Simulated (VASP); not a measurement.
# What spin-orbit coupling changes in SnPt, part 4 of 4

What does spin-orbit coupling change in SnPt, and what does it cost? All runs use PBEsol. Left out of this account: 1 further run (fields: a reference on another mesh). The start is a cell from a database of measured crystal structures.

VASP 6.6.1, plane waves and PAW; the level of theory is named at each step.

Still holding for the runs below: The k-mesh is coarse for a metal.

So far. Step 5 (Total and projected DOS (PBEsol + SOC)): The DOS at the Fermi level goes from 1.49 to 1.53 states/eV/cell, a number that is sensitive to the mesh. The run took 4.2 times the core time, with 60 spinor bands against 38. Of the states within 0.3 eV of the Fermi level, the largest shares in the PAW spheres are Pt d 39 %, Sn p 19 % and Pt p 12 %. The rest lies in smaller channels or between the spheres.

### Step 7. Relaxing cell and atoms (PBEsol + SOC)

This step: PBEsol, spin-orbit coupling; plane waves and PAW (Sn_d, Pt) (VASP 6.6.1).

The same relaxation with spinors and spin-orbit coupling.

Input file INCAR:

```
SYSTEM = SnPt
PREC = Accurate
ENCUT = 400
EDIFF = 1E-06
NELM = 100
ISMEAR = -1
SIGMA = 0.05
LREAL = .FALSE.
ALGO = Normal
GGA = PS
LNONCOLLINEAR = .TRUE.
MAGMOM = 0 0 0 0 0 0 0 0 0 0 0 0
NBANDS = 60
GGA_COMPAT = .FALSE.
LASPH = .TRUE.
LSORBIT = .TRUE.
LMAXMIX = 4
LORBIT = 11
LWAVE = .FALSE.
LCHARG = .FALSE.
KPAR = 4
IBRION = 2
NSW = 60
ISIF = 3
EDIFFG = -0.01
```

Input file POSCAR:

```
SnPt
1.0
    4.1014000000      0.0000000000      0.0000000000
   -2.0507000000      3.5519165911      0.0000000000
    0.0000000000      0.0000000000      5.4405000000
Sn Pt
2 2
Direct
    0.3333333333      0.6666666667      0.2500000000
    0.6666666667      0.3333333333      0.7500000000
    0.0000000000      0.0000000000      0.0000000000
    0.0000000000      0.0000000000      0.5000000000
```

Input file KPOINTS:

```
Automatic mesh
0
Gamma
7 7 5
0 0 0
```

Potentials, in the order of the species: Sn_d and Pt (PBE family, release 64).

Launch:

```bash
$ mpirun -np 4 vasp_ncl
```

Output:

```text
[... set-up lines as in an earlier step ...]
 entering main loop
       N       E                     dE             d eps       ncg     rms          rms(c)
[... 13 cycles as in an earlier step ...]
   1 F= -.25516624E+02 E0= -.25508240E+02  d E =-.255166E+02  mag=    -0.0000    -0.0000     0.0000
 curvature:   0.00 expect dE= 0.000E+00 dE for cont linesearch  0.000E+00
 trial: gam= 0.00000 g(F)=  0.746E-46 g(S)=  0.127E-01 ort = 0.000E+00 (trialstep = 0.100E+01)
 search vector abs. value=  0.127E-01
 bond charge predicted
       N       E                     dE             d eps       ncg     rms          rms(c)
DAV:   1    -0.257457571370E+02   -0.22913E+00   -0.45921E+00  3712   0.259E+01    0.298E+00
DAV:   2    -0.255439564000E+02    0.20180E+00   -0.55498E-01  3204   0.745E+00    0.153E+00
DAV:   3    -0.255213389157E+02    0.22617E-01   -0.38488E-02  3772   0.248E+00    0.779E-01
DAV:   4    -0.255152733260E+02    0.60656E-02   -0.11045E-02  3876   0.118E+00    0.328E-01
DAV:   5    -0.255137791395E+02    0.14942E-02   -0.25409E-03  3896   0.548E-01    0.866E-02
DAV:   6    -0.255135908820E+02    0.18826E-03   -0.52018E-04  3068   0.248E-01    0.186E-02
DAV:   7    -0.255135892887E+02    0.15933E-05   -0.22759E-05  4024   0.479E-02    0.149E-02
DAV:   8    -0.255135877667E+02    0.15220E-05   -0.13603E-06  2272   0.981E-03    0.814E-03
DAV:   9    -0.255135869068E+02    0.85996E-06   -0.78638E-07  1568   0.764E-03
   2 F= -.25513587E+02 E0= -.25504214E+02  d E =0.303709E-02  mag=     0.0000     0.0000     0.0000
[...]
3 F= -.25519115E+02 E0= -.25510339E+02  d E =-.249124E-02  mag=     0.0000    -0.0000    -0.0000
 curvature:  -0.21 expect dE=-0.180E-03 dE for cont linesearch -0.119E-10
 trial: gam= 0.06877 g(F)=  0.399E-46 g(S)=  0.876E-03 ort = 0.859E-06 (trialstep = 0.880E+00)
 search vector abs. value=  0.936E-03
 bond charge predicted
       N       E                     dE             d eps       ncg     rms          rms(c)
DAV:   1    -0.255217137830E+02   -0.25990E-02   -0.10377E-01  3008   0.210E+00    0.274E-01
DAV:   2    -0.255202564226E+02    0.14574E-02   -0.33155E-03  3408   0.725E-01    0.161E-01
DAV:   3    -0.255195170345E+02    0.73939E-03   -0.72669E-04  3964   0.350E-01    0.620E-02
DAV:   4    -0.255194932026E+02    0.23832E-04   -0.20275E-04  3756   0.122E-01    0.282E-02
DAV:   5    -0.255194934482E+02   -0.24555E-06   -0.21077E-05  3176   0.425E-02    0.125E-02
DAV:   6    -0.255194925780E+02    0.87020E-06   -0.99804E-07  1812   0.155E-02
   4 F= -.25519493E+02 E0= -.25510526E+02  d E =-.377335E-03  mag=     0.0000    -0.0000     0.0000
 trial-energy change:   -0.000377  1 .order   -0.000391   -0.000771   -0.000011
 step:   0.8936(harm=  0.8921)  dis= 0.00000  next Energy=   -25.519493 (dE=-0.377E-03)
 reached required accuracy - stopping structural energy minimisation
```

Elapsed: 2.4 min, on 4 MPI ranks of Intel Xeon Platinum 8259CL at 2.50GHz (Skylake/Cascade Lake), shared host; peak memory 1.5 GiB; 9.5 min of CPU time.

OUTCAR, selected parts (step 7):

```text
   NELECT =      48.0000    total number of electrons

 E-fermi :   9.6562

 k-point     1 :       0.0000    0.0000    0.0000
  band No.  band energies     occupation
    ...
     40       6.9054      1.00000
     41       7.5384      1.00000
     42       7.5384      1.00000
     43       8.0839      1.00000
     44       8.0839      1.00000
     45      10.8545      0.00000
     46      10.8545      0.00000
     47      10.9800      0.00000
     48      10.9800      0.00000
     49      11.8869      0.00000
    ...

  Total        0.0042092      0.0042092     -0.0004529      0.0000000      0.0000000      0.0000000
  in kB        0.0844106      0.0844106     -0.0090816      0.0000000      0.0000000      0.0000000
  external PRESSURE =       0.0532465 kB  Pullay stress =       0.0000000 kB

 POSITION                                       TOTAL-FORCE (eV/Angst)
 -----------------------------------------------------------------------------------
     -0.00000      2.37850      1.35893         0.000000     -0.000000      0.000000
      2.05984      1.18925      4.07678        -0.000000      0.000000      0.000000
      4.11968      0.00000      0.00000        -0.000000      0.000000      0.000000
      4.11968      0.00000      2.71785        -0.000000      0.000000      0.000000
 -----------------------------------------------------------------------------------
    total drift:                               -0.000000      0.000000     -0.000000

  FREE ENERGIE OF THE ION-ELECTRON SYSTEM (eV)
  ---------------------------------------------------
  free  energy   TOTEN  =       -25.5194925780 eV

  energy  without entropy=      -25.5015598794  energy(sigma->0) =      -25.51052623

 Spin-Orbit-Coupling matrix elements
 Ion:    1  E_soc:     -0.1049889
 Ion:    2  E_soc:     -0.1049889
 Ion:    3  E_soc:     -0.6516979
 Ion:    4  E_soc:     -0.6516979

 magnetization (x)
# of ion       s       p       d       tot
------------------------------------------
    1        0.000  -0.000  -0.000  -0.000
    2        0.000  -0.000   0.000  -0.000
    3        0.000  -0.000  -0.000  -0.000
    4        0.000  -0.000   0.000   0.000
--------------------------------------------------
tot          0.000  -0.000  -0.000  -0.000

 magnetization (y)
# of ion       s       p       d       tot
------------------------------------------
    1       -0.000   0.000   0.000  -0.000
    2        0.000   0.000   0.000   0.000
    3        0.000   0.000   0.000   0.000
    4        0.000   0.000   0.000   0.000
--------------------------------------------------
tot         -0.000   0.000   0.000  -0.000

 magnetization (z)
# of ion       s       p       d       tot
------------------------------------------
    1        0.000   0.000   0.000   0.000
    2        0.000   0.000   0.000   0.000
    3       -0.000   0.000   0.000   0.000
    4        0.000   0.000   0.000   0.000
--------------------------------------------------
tot          0.000   0.000   0.000   0.000

[... 9 parts as in an earlier step ...]

[... 9 further parts left out ...]
```

Step by step:

| step | energy less that of the first step (eV) | largest force (eV/Å) | pressure (GPa) | volume (Å³) |
| --- | --- | --- | --- | --- |
| 1 | 0.0000 | 0.0000 | 1.15 | 79.26 |
| 2 | 0.0030 | 0.0000 | -1.83 | 80.90 |
| 3 | -0.0025 | 0.0000 | -0.09 | 79.91 |
| 4 | -0.0029 | 0.0000 | 0.01 | 79.89 |

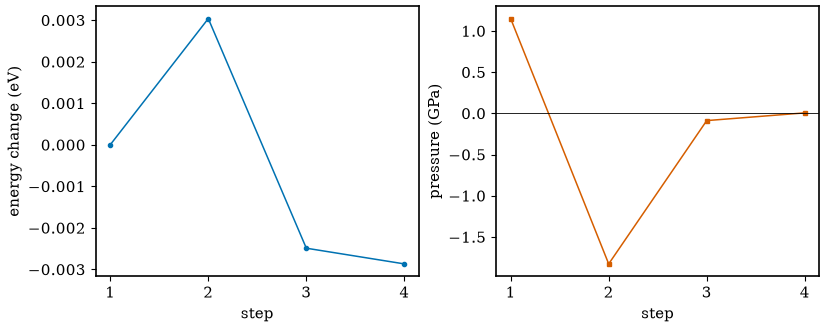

Energy and pressure along the relaxation.

| conventional cell, symmetrised | before | after | change |
| --- | --- | --- | --- |
| a (Å) | 4.101 | 4.120 | +0.4 % |
| b (Å) | 4.101 | 4.120 | +0.4 % |
| c (Å) | 5.441 | 5.436 | -0.1 % |
| volume (Å³/atom) | 19.81 | 19.97 | +0.8 % |

Final coordinates:

```xyz
4
Lattice="4.1197 0.0000 0.0000 -2.0598 3.5677 0.0000 0.0000 0.0000 5.4357" Properties=species:S:1:pos:R:3 pbc="T T T"
Sn    0.0000    2.3785    1.3589
Sn    2.0598    1.1892    4.0768
Pt    0.0000    0.0000    0.0000
Pt    0.0000    0.0000    2.7179
```

Numbers from this step:

```yaml
bands: 60
free_energy_toten: -25.52 eV
energy_at_zero_smearing: -25.51 eV
fermi_energy: 9.656 eV
pressure: 0.005325 GPa
scf_cycles_over_all_ionic_steps: 35
```

On-site spin-orbit energy by atom:

| atom | on-site spin-orbit energy (eV) |
| --- | --- |
| Sn1 | -0.105 |
| Sn2 | -0.105 |
| Pt3 | -0.652 |
| Pt4 | -0.652 |

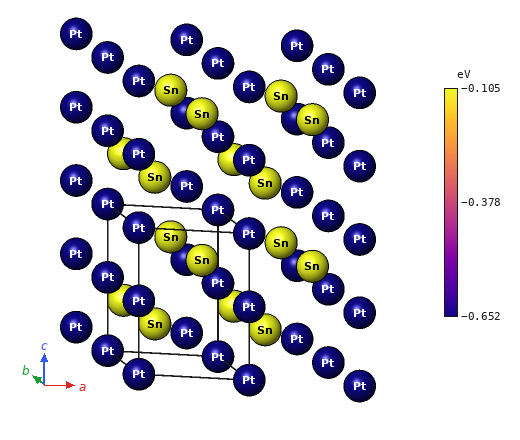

Atoms coloured by on-site spin-orbit energy. 2×2×2 cells are drawn. Some periodic images of atoms are drawn too.

The cell ends at 19.97 Å³/atom, under 0.05 % from the run without the coupling. The run took 4.2 times the core time, with 60 spinor bands against 30.

### Step 8. Side by side

| quantity | without | with spin-orbit coupling |
| --- | --- | --- |
| gap (eV) | none | none |
| core minutes, bands | 3.1 | 13 |
| DOS at the Fermi level (states/eV/cell) | 1.49 | 1.53 |
| core minutes, DOS | 0.88 | 3.7 |
| relaxed volume (Å³/atom) | 19.98 | 19.97 |
| core minutes, relaxation | 2.3 | 9.6 |

### Step 9. Summary of results

```yaml
gap_ev_without_with: none → none
dos_at_the_fermi_level_states_ev_cell_without_with: 1.49 → 1.53
relaxed_volume_a3_atom_without_with: 19.98 → 19.97
```

**Reading.** SnPt has no gap with or without spin-orbit coupling. The relaxed volume moves by under 0.05 %. The spinor runs cost 4.2 to 4.2 times as much, on a shared host. The k-sampling is coarse for a metal, so the Fermi level, pressures and the shape of the cell carry errors.

[Lines on the potential files, build, host, timing and source positions are cut from VASP's logs without a mark.]

[Logs are printed without paths, hosts, clocks, repeated set-up lines and the standing remarks that a program may print on its own settings, such as how far it seeks lower states.]

[Hosts, paths, dates, database ids (printed as entryN), source tags and the programs' standing remarks are cut or masked in the printed files.]

[A measured line is paired with the nearest computed mode of its activity, which favours agreement.]

[In band tables of VASP the shares of atoms and orbitals are scaled to a sum of 1 inside the atoms' spheres.]
